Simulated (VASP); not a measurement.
# CoSi2: a series over U

Wanted: how far the results for CoSi2 hang on the Hubbard correction. The start is a cell from a database of measured crystal structures.

Program: VASP 6.6.1. Level of theory: LDA, spin-polarised from a ferromagnetic start; plane waves and PAW (Co, Si), in the first sound run; inputs show where later runs differ. Results are calculated unless marked as measured.

The database entry behind the starting cell differs from later determinations by our own check (0.1 to 0.3 % short, probably kX units), so it need not match the best structure at ambient conditions.

**1. Set-up**

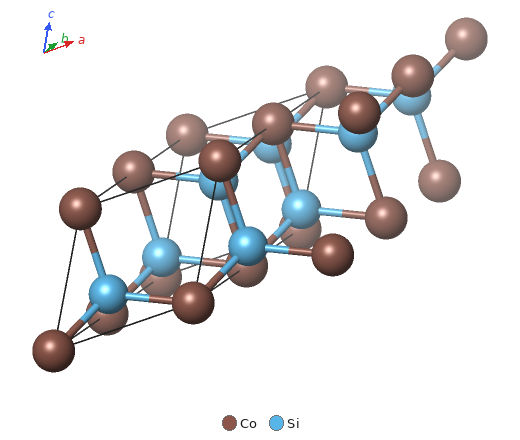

Start, viewed slightly off an axis; cobalt brown, silicon blue. 2×1×1 cells are drawn. Some periodic images of atoms are drawn too.

As a file:

```cif
data_structure
_symmetry_space_group_name_H-M 'Fm-3m'
_symmetry_Int_Tables_number 225
_cell_length_a 5.3560
_cell_length_b 5.3560
_cell_length_c 5.3560
_cell_angle_alpha 90.000
_cell_angle_beta 90.000
_cell_angle_gamma 90.000
_cell_volume 153.65
loop_
_atom_site_label
_atom_site_type_symbol
_atom_site_symmetry_multiplicity
_atom_site_Wyckoff_symbol
_atom_site_fract_x
_atom_site_fract_y
_atom_site_fract_z
_atom_site_occupancy
Co1 Co 4 a 0.00000 0.00000 0.00000 1
Si1 Si 8 c 0.25000 0.75000 0.25000 1
```

**2. Series over U, start order fm, U 0**

U penalises partly filled orbitals; repeating the run over U shows how far moments and gap depend on it.

The input, INCAR:

```
SYSTEM = CoSi2
PREC = Accurate
ENCUT = 350
EDIFF = 1E-06
NELM = 150
ISMEAR = 0
SIGMA = 0.05
LREAL = .FALSE.
ALGO = Normal
GGA = CA
NBANDS = 26
ISPIN = 2
MAGMOM = 2 2 0 0 0 0
LASPH = .TRUE.
LMAXMIX = 4
LORBIT = 11
LWAVE = .FALSE.
LCHARG = .FALSE.
AMIX = 0.2
BMIX = 1E-04
AMIX_MAG = 0.8
BMIX_MAG = 1E-04
NEDOS = 1200
```

The input, POSCAR:

```
CoSi2
1.0
    0.0000000000      2.6780000000      2.6780000000
    5.3560000000      0.0000000000      5.3560000000
    2.6780000000      2.6780000000      0.0000000000
Co Si
2 4
Direct
    0.0000000000      0.0000000000      0.0000000000
    0.0000000000      0.5000000000      0.0000000000
    0.7500000000      0.3750000000      0.7500000000
    0.7500000000      0.8750000000      0.7500000000
    0.2500000000      0.1250000000      0.2500000000
    0.2500000000      0.6250000000      0.2500000000
```

The input, KPOINTS:

```
Automatic mesh
0
Gamma
6 6 6
0 0 0
```

Potentials, in the order of the species: Co and Si (LDA family, release 64).

On the command line:

```console
mpirun -np 1 vasp_std
```

Output:

```text
[banner, memory and clock lines left out]
running    1 mpi-ranks, on    1 nodes
 distrk:  each k-point on    1 cores,    1 groups
 distr:  one band on    1 cores,    1 groups

 POSCAR found type information on POSCAR CoSi
 POSCAR found :  2 types and       6 ions
 LDA part: xc-table for (Slater(with rela. corr.)+CA(PZ))
 , standard interpolation
 POSCAR, INCAR and KPOINTS ok, starting setup
 FFT: planning ... GRIDC
 FFT: planning ... GRID_SOFT
 FFT: planning ... GRID
 WAVECAR not read
 entering main loop
       N       E                     dE             d eps       ncg     rms          rms(c)
DAV:   1     0.150885627685E+03    0.15089E+03   -0.10790E+04  3328   0.964E+02
DAV:   2    -0.348043462792E+02   -0.18569E+03   -0.17368E+03  3366   0.246E+02
DAV:   3    -0.455773919004E+02   -0.10773E+02   -0.10362E+02  4276   0.687E+01
DAV:   4    -0.459104709700E+02   -0.33308E+00   -0.33147E+00  4244   0.122E+01
DAV:   5    -0.459239138654E+02   -0.13443E-01   -0.13433E-01  4578   0.240E+00    0.226E+01
DAV:   6    -0.454431714167E+02    0.48074E+00   -0.19017E+01  4506   0.687E+01    0.127E+01
DAV:   7    -0.440523397086E+02    0.13908E+01   -0.50529E+00  4464   0.408E+01    0.837E+00
DAV:   8    -0.438720925597E+02    0.18025E+00   -0.74517E-01  4786   0.643E+00    0.442E+00
DAV:   9    -0.437766320681E+02    0.95460E-01   -0.24420E-01  4198   0.748E+00    0.176E+00
DAV:  10    -0.437661601225E+02    0.10472E-01   -0.25915E-02  4694   0.149E+00    0.605E-01
DAV:  11    -0.437655321854E+02    0.62794E-03   -0.29358E-03  4910   0.532E-01    0.309E-01
DAV:  12    -0.437651159285E+02    0.41626E-03   -0.43898E-04  4612   0.243E-01    0.196E-01
DAV:  13    -0.437648239017E+02    0.29203E-03   -0.24353E-04  5086   0.172E-01    0.522E-02
DAV:  14    -0.437648341010E+02   -0.10199E-04   -0.64636E-05  3772   0.714E-02    0.214E-02
DAV:  15    -0.437648326768E+02    0.14242E-05   -0.32504E-06  3356   0.148E-02    0.143E-02
DAV:  16    -0.437648289901E+02    0.36868E-05   -0.35858E-06  3152   0.171E-02    0.537E-03
DAV:  17    -0.437648290997E+02   -0.10960E-06   -0.10975E-06  2182   0.676E-03
   1 F= -.43764829E+02 E0= -.43763959E+02  d E =-.174034E-02  mag=     0.0000
```

It took 38 s on 1 MPI rank of AMD EPYC 9R45, shared host; peak memory 0.16 GiB.

The logs omit lines about the potential files and the build; timing stands in the text.

From OUTCAR (step 2):

```text
ion  position               nearest neighbor table
   1  0.000  0.000  0.000-   4 2.32   5 2.32   3 2.32   4 2.32   5 2.32   6 2.32   4 2.32   5 2.32

  LATTYP: Found a trigonal (rhomboedric) cell.
 ALAT       =     6.5597335312
 COS(alpha) =     0.8333333333

 Subroutine GETGRP returns: Found 12 space group operations
 (whereof 12 operations were pure point group operations)

The static configuration has the point symmetry D_3d.

 Found     32 irreducible k-points:

   k-points           NKPTS =     32   k-points in BZ     NKDIM =     32   number of bands    NBANDS=     26

   dimension x,y,z NGX =    24 NGY =   48 NGZ =   24
   dimension x,y,z NGXF=    48 NGYF=   96 NGZF=   48

   ENCUT  =  350.0 eV  25.72 Ry    5.07 a.u.   5.78 11.55  5.78*2*pi/ulx,y,z

   NELECT =      34.0000    total number of electrons

 k-points in reciprocal lattice and weights: Automatic mesh
   0.00000000  0.00000000  0.00000000       0.005
   0.16666667  0.00000000  0.00000000       0.028
   0.33333333  0.00000000  0.00000000       0.028
   0.50000000  0.00000000  0.00000000       0.014
   0.00000000  0.16666667  0.00000000       0.009
   0.16666667  0.16666667  0.00000000       0.028
   0.33333333  0.16666667  0.00000000       0.028
   0.50000000  0.16666667  0.00000000       0.028
  -0.33333333  0.16666667  0.00000000       0.028
[...]
-0.33333333  0.00000000  0.33333333       0.028
  -0.33333333  0.16666667  0.33333333       0.028

 average (electrostatic) potential at core
       1 -78.0249       2 -78.0249       3 -81.0499       4 -81.0499       5 -81.0499
       6 -81.0499

 E-fermi :  10.0574

 spin component 1
 k-point     1 :       0.0000    0.0000    0.0000
  band No.  band energies     occupation
    ...
     11       8.0969      1.00000
     12       8.3592      1.00000
     13       8.3592      1.00000
     14       9.5521      1.00000
     15       9.5521      1.00000
     16      10.6636      0.00000
     17      12.6217      0.00000
     18      13.4127      0.00000
     19      13.4127      0.00000
     20      13.4130      0.00000
    ...

 k-point     2 :       0.1667    0.0000    0.0000
  band No.  band energies     occupation
    ...
     11       7.9953      1.00000
     12       8.1075      1.00000
     13       8.2853      1.00000
     14       9.2132      1.00000
     15       9.3783      1.00000
     16      10.1511      0.00403
     17      11.7225      0.00000
     18      11.9508      0.00000
     19      11.9549      0.00000
     20      12.1115      0.00000
    ...

 k-point     3 :       0.3333    0.0000    0.0000
  band No.  band energies     occupation
    ...
     12       8.0405      1.00000
     13       8.1102      1.00000
     14       8.3661      1.00000
     15       8.7932      1.00000
     16       8.8675      1.00000
     17      10.4666      0.00000
     18      10.4720      0.00000
     19      11.8037      0.00000
     20      12.5288      0.00000
     21      13.6268      0.00000
    ...

 k-point     4 :       0.5000    0.0000    0.0000
  band No.  band energies     occupation
    ...
     14       8.3586      1.00000
     15       8.3595      1.00000
     16       8.6673      1.00000
     17       9.5470      1.00000
     18       9.5534      1.00000
     19      11.5431      0.00000
     20      12.6275      0.00000
     21      12.9175      0.00000
     22      13.4246      0.00000
     23      13.4272      0.00000
    ...

 k-point     5 :       0.0000    0.1667    0.0000
  band No.  band energies     occupation
    ...
     11       8.0652      1.00000
     12       8.2119      1.00000
     13       8.2119      1.00000
     14       9.8453      1.00000
     15       9.8453      1.00000
     16      10.7577      0.00000
     17      12.0120      0.00000
     18      12.6201      0.00000
     19      12.6864      0.00000
     20      12.6864      0.00000
    ...

 k-point     6 :       0.1667    0.1667    0.0000
  band No.  band energies     occupation
    ...
     11       7.9108      1.00000
     12       8.1453      1.00000
     13       8.3272      1.00000
     14       9.0527      1.00000
     15       9.5735      1.00000
     16      10.5224      0.00000
     17      11.3391      0.00000
     18      11.4088      0.00000
     19      12.2247      0.00000
     20      12.4985      0.00000
    ...

  Total       -4.0680853     -4.0680853     -4.0680853      0.0029865      0.0029865     -0.0029865
  in kB      -84.8416143    -84.8416143    -84.8416143      0.0622841      0.0622841     -0.0622841
  external PRESSURE =     -84.8416143 kB  Pullay stress =       0.0000000 kB

  energy-cutoff  :      350.00
  volume of cell :       76.82
      direct lattice vectors                 reciprocal lattice vectors
     0.000000000  2.678000000  2.678000000    -0.186706497  0.186706497  0.186706497
     5.356000000  0.000000000  5.356000000     0.093353249 -0.093353249  0.093353249
     2.678000000  2.678000000  0.000000000     0.186706497  0.186706497 -0.186706497

 POSITION                                       TOTAL-FORCE (eV/Angst)
 -----------------------------------------------------------------------------------
      0.00000      0.00000      0.00000         0.000000     -0.000000     -0.000000
      2.67800      0.00000      2.67800         0.000000     -0.000000     -0.000000
      4.01700      4.01700      4.01700        -0.028060      0.028060     -0.028060
      6.69500      4.01700      6.69500        -0.028060      0.028060     -0.028060
      1.33900      1.33900      1.33900         0.028060     -0.028060      0.028060
      4.01700      1.33900      4.01700         0.028060     -0.028060      0.028060
 -----------------------------------------------------------------------------------
    total drift:                               -0.000000     -0.000000      0.000000

  FREE ENERGIE OF THE ION-ELECTRON SYSTEM (eV)
  ---------------------------------------------------
  free  energy   TOTEN  =       -43.7648290997 eV

  energy  without entropy=      -43.7630887549  energy(sigma->0) =      -43.76395893

 total charge
# of ion       s       p       d       tot
------------------------------------------
    1        0.544   0.716   7.611   8.870
    2        0.544   0.716   7.611   8.870
    3        0.725   0.879   0.000   1.603
    4        0.725   0.879   0.000   1.603
    5        0.725   0.879   0.000   1.603
    6        0.725   0.879   0.000   1.603
--------------------------------------------------
tot          3.985   4.947  15.221  24.153

 magnetization (x)
# of ion       s       p       d       tot
------------------------------------------
    1       -0.000   0.000   0.000   0.000
    2       -0.000   0.000   0.000   0.000
    3        0.000   0.000   0.000   0.000
    4        0.000   0.000   0.000   0.000
    5        0.000   0.000   0.000   0.000
    6        0.000   0.000   0.000   0.000
--------------------------------------------------
tot         -0.000   0.000   0.000   0.000

[... 5 further parts left out ...]
```

The k-mesh is coarse for a metal.

Numbers from this step:

```
electronic steps        : 17
electrons               : 34
free energy (TOTEN)     : -43.76 eV
energy at zero smearing : -43.76 eV
Fermi energy            : 10.06 eV
metallic                : yes
```

The spin moment in the PAW sphere vanishes on all atoms.

Energy at zero smearing: -43.76396 eV.

**3. Series over U, start order AFM, U 0**

This step: LDA, spin-polarised from an antiferromagnetic start; plane waves and PAW (Co, Si) (VASP 6.6.1).

INCAR, as its differences from that of step 2:

```diff
@@ -12,3 +12,3 @@
 ISPIN = 2
-MAGMOM = 2 2 0 0 0 0
+MAGMOM = 2 -2 0 0 0 0
 LASPH = .TRUE.
```

POSCAR is that of step 2.

KPOINTS is that of step 2.

On the command line:

```console
mpirun -np 1 vasp_std
```

Output:

```text
[... set-up lines as in an earlier step ...]
 entering main loop
       N       E                     dE             d eps       ncg     rms          rms(c)
DAV:   1     0.151066697067E+03    0.15107E+03   -0.10725E+04  3328   0.962E+02
DAV:   2    -0.347954830975E+02   -0.18586E+03   -0.17370E+03  3372   0.247E+02
DAV:   3    -0.456389514214E+02   -0.10843E+02   -0.10441E+02  4288   0.691E+01
DAV:   4    -0.459686195816E+02   -0.32967E+00   -0.32826E+00  4308   0.122E+01
DAV:   5    -0.459815496418E+02   -0.12930E-01   -0.12921E-01  4624   0.236E+00    0.222E+01
DAV:   6    -0.454062835141E+02    0.57527E+00   -0.19544E+01  4534   0.698E+01    0.129E+01
DAV:   7    -0.440382745233E+02    0.13680E+01   -0.49393E+00  4452   0.415E+01    0.832E+00
DAV:   8    -0.438806499879E+02    0.15762E+00   -0.88763E-01  5282   0.113E+01    0.435E+00
DAV:   9    -0.437667998113E+02    0.11385E+00   -0.29471E-01  4122   0.805E+00    0.168E+00
DAV:  10    -0.437650658663E+02    0.17339E-02   -0.38807E-02  5228   0.377E+00    0.623E-01
DAV:  11    -0.437652928076E+02   -0.22694E-03   -0.43657E-03  4222   0.615E-01    0.312E-01
DAV:  12    -0.437650560222E+02    0.23679E-03   -0.54978E-04  4542   0.256E-01    0.176E-01
DAV:  13    -0.437648958927E+02    0.16013E-03   -0.18173E-04  3762   0.111E-01    0.120E-01
DAV:  14    -0.437648321719E+02    0.63721E-04   -0.84339E-05  5244   0.856E-02    0.395E-02
DAV:  15    -0.437648311718E+02    0.10001E-05   -0.17310E-05  4290   0.496E-02    0.180E-02
DAV:  16    -0.437648297307E+02    0.14411E-05   -0.28312E-06  2400   0.228E-02    0.138E-02
DAV:  17    -0.437648289999E+02    0.73078E-06   -0.14066E-06  2086   0.161E-02
   1 F= -.43764829E+02 E0= -.43763959E+02  d E =-.174026E-02  mag=    -0.0000
```

It took 38 s on 1 MPI rank; peak memory 0.16 GiB.

From OUTCAR (step 3):

```text
The static configuration has the point symmetry D_3d.

 Found     32 irreducible k-points:

   NELECT =      34.0000    total number of electrons

 E-fermi :  10.0574

 spin component 1
 k-point     1 :       0.0000    0.0000    0.0000
  band No.  band energies     occupation
    ...
     11       8.0969      1.00000
     12       8.3591      1.00000
     13       8.3591      1.00000
     14       9.5521      1.00000
     15       9.5521      1.00000
     16      10.6638      0.00000
     17      12.6218      0.00000
     18      13.4127      0.00000
     19      13.4127      0.00000
     20      13.4131      0.00000
    ...

 k-point     2 :       0.1667    0.0000    0.0000
  band No.  band energies     occupation
    ...
     11       7.9953      1.00000
     12       8.1075      1.00000
     13       8.2853      1.00000
     14       9.2132      1.00000
     15       9.3783      1.00000
     16      10.1511      0.00403
     17      11.7226      0.00000
     18      11.9508      0.00000
     19      11.9549      0.00000
     20      12.1116      0.00000
    ...

 k-point     3 :       0.3333    0.0000    0.0000
  band No.  band energies     occupation
    ...
     12       8.0405      1.00000
     13       8.1102      1.00000
     14       8.3660      1.00000
     15       8.7932      1.00000
     16       8.8675      1.00000
     17      10.4666      0.00000
     18      10.4720      0.00000
     19      11.8037      0.00000
     20      12.5289      0.00000
     21      13.6268      0.00000
    ...

 k-point     4 :       0.5000    0.0000    0.0000
  band No.  band energies     occupation
    ...
     14       8.3586      1.00000
     15       8.3595      1.00000
     16       8.6673      1.00000
     17       9.5470      1.00000
     18       9.5535      1.00000
     19      11.5432      0.00000
     20      12.6275      0.00000
     21      12.9175      0.00000
     22      13.4247      0.00000
     23      13.4273      0.00000
    ...

  Total       -4.0765795     -4.0765795     -4.0765795      0.0031841      0.0031841     -0.0031841
  in kB      -85.0187654    -85.0187654    -85.0187654      0.0664050      0.0664050     -0.0664050
  external PRESSURE =     -85.0187654 kB  Pullay stress =       0.0000000 kB

 POSITION                                       TOTAL-FORCE (eV/Angst)
 -----------------------------------------------------------------------------------
      0.00000      0.00000      0.00000         0.000000     -0.000000     -0.000000
      2.67800      0.00000      2.67800         0.000000     -0.000000     -0.000000
      4.01700      4.01700      4.01700        -0.028073      0.028073     -0.028073
      6.69500      4.01700      6.69500        -0.028073      0.028073     -0.028073
      1.33900      1.33900      1.33900         0.028073     -0.028073      0.028073
      4.01700      1.33900      4.01700         0.028073     -0.028073      0.028073
 -----------------------------------------------------------------------------------
    total drift:                               -0.000000     -0.000000      0.000000

  FREE ENERGIE OF THE ION-ELECTRON SYSTEM (eV)
  ---------------------------------------------------
  free  energy   TOTEN  =       -43.7648289999 eV

  energy  without entropy=      -43.7630887378  energy(sigma->0) =      -43.76395887

 magnetization (x)
# of ion       s       p       d       tot
------------------------------------------
    1       -0.000  -0.000  -0.000  -0.000
    2        0.000   0.000   0.000   0.000
    3       -0.000  -0.000   0.000  -0.000
    4        0.000   0.000   0.000   0.000
    5        0.000   0.000   0.000   0.000
    6       -0.000  -0.000   0.000  -0.000
--------------------------------------------------
tot          0.000   0.000   0.000   0.000

[... 9 parts as in an earlier step ...]

[... 4 further parts left out ...]
```

Energy at zero smearing: -43.76396 eV.

The run ends at a pressure of -8.50 GPa, with forces up to 0.049 eV/Å.

**4. Series over U, start order fm, U 3**

This step: LDA, DFT+U (Co d 3 eV), spin-polarised from a ferromagnetic start; plane waves and PAW (Co, Si) (VASP 6.6.1).

INCAR, as its differences from that of step 3:

```diff
@@ -12,3 +12,9 @@
 ISPIN = 2
-MAGMOM = 2 -2 0 0 0 0
+MAGMOM = 2 2 0 0 0 0
+LDAU = .TRUE.
+LDAUTYPE = 2
+LDAUL = 2 -1
+LDAUU = 3 0
+LDAUJ = 0 0
+LDAUPRINT = 1
 LASPH = .TRUE.
```

POSCAR is that of step 3.

KPOINTS is that of step 3.

On the command line:

```console
mpirun -np 1 vasp_std
```

Output:

```text
[... set-up lines as in an earlier step ...]
 entering main loop
       N       E                     dE             d eps       ncg     rms          rms(c)
DAV:   1     0.156120048991E+03    0.15612E+03   -0.10888E+04  3328   0.968E+02
DAV:   2    -0.285300230654E+02   -0.18465E+03   -0.17330E+03  3380   0.245E+02
DAV:   3    -0.391952752067E+02   -0.10665E+02   -0.10300E+02  4286   0.704E+01
DAV:   4    -0.394924891295E+02   -0.29721E+00   -0.29589E+00  4238   0.116E+01
[...]
DAV:  16    -0.385251951227E+02    0.21451E-05   -0.19490E-06  2432   0.141E-02    0.798E-03
DAV:  17    -0.385251939914E+02    0.11314E-05   -0.25308E-06  2674   0.113E-02    0.262E-03
DAV:  18    -0.385251940107E+02   -0.19332E-07   -0.37737E-07  1828   0.576E-03
   1 F= -.38525194E+02 E0= -.38524279E+02  d E =-.182936E-02  mag=     0.0003
```

It took 40 s on 1 MPI rank; peak memory 0.16 GiB.

From OUTCAR (step 4):

```text
  Total       -5.7578433     -5.7578433     -5.7578433     -0.0052345     -0.0052345      0.0052345
  in kB     -120.0822207   -120.0822207   -120.0822207     -0.1091681     -0.1091681      0.1091681
  external PRESSURE =    -120.0822207 kB  Pullay stress =       0.0000000 kB

 POSITION                                       TOTAL-FORCE (eV/Angst)
 -----------------------------------------------------------------------------------
      0.00000      0.00000      0.00000        -0.000000     -0.000000     -0.000000
      2.67800      0.00000      2.67800        -0.000000     -0.000000     -0.000000
      4.01700      4.01700      4.01700        -0.026998      0.026998     -0.026998
      6.69500      4.01700      6.69500        -0.026998      0.026998     -0.026998
      1.33900      1.33900      1.33900         0.026998     -0.026998      0.026998
      4.01700      1.33900      4.01700         0.026998     -0.026998      0.026998
 -----------------------------------------------------------------------------------
    total drift:                               -0.000000     -0.000000      0.000000

  FREE ENERGIE OF THE ION-ELECTRON SYSTEM (eV)
  ---------------------------------------------------
  free  energy   TOTEN  =       -38.5251940107 eV

  energy  without entropy=      -38.5233646477  energy(sigma->0) =      -38.52427933

 magnetization (x)
# of ion       s       p       d       tot
------------------------------------------
    1       -0.000  -0.000  -0.000  -0.000
    2       -0.000  -0.000  -0.000  -0.000
    3        0.000   0.000   0.000   0.000
    4        0.000   0.000   0.000   0.000
    5        0.000   0.000   0.000   0.000
    6        0.000   0.000   0.000   0.000
--------------------------------------------------
tot          0.000   0.000  -0.000  -0.000

[... 2 parts as in an earlier step ...]

[... 1 further part left out ...]
[key lines of the parts left out:]
E-fermi :   9.8772
```

A U on the itinerant d states of such a compound is hard to justify; it moves the bands at the Fermi level.

Energy at zero smearing: -38.52428 eV.

(Part 1 of 3 ends here.)

[Lines on the potential files, build, host, timing and source positions are cut from VASP's logs without a mark.]

[Logs are printed without paths, hosts, clocks, repeated set-up lines and the standing remarks that a program may print on its own settings, such as how far it seeks lower states.]

[Hosts, paths, dates, database ids (printed as entryN), source tags and the programs' standing remarks are cut or masked in the printed files.]

[Runs that stopped without an error message from VASP are left out.]

[In band tables of VASP the shares of atoms and orbitals are scaled to a sum of 1 inside the atoms' spheres.]
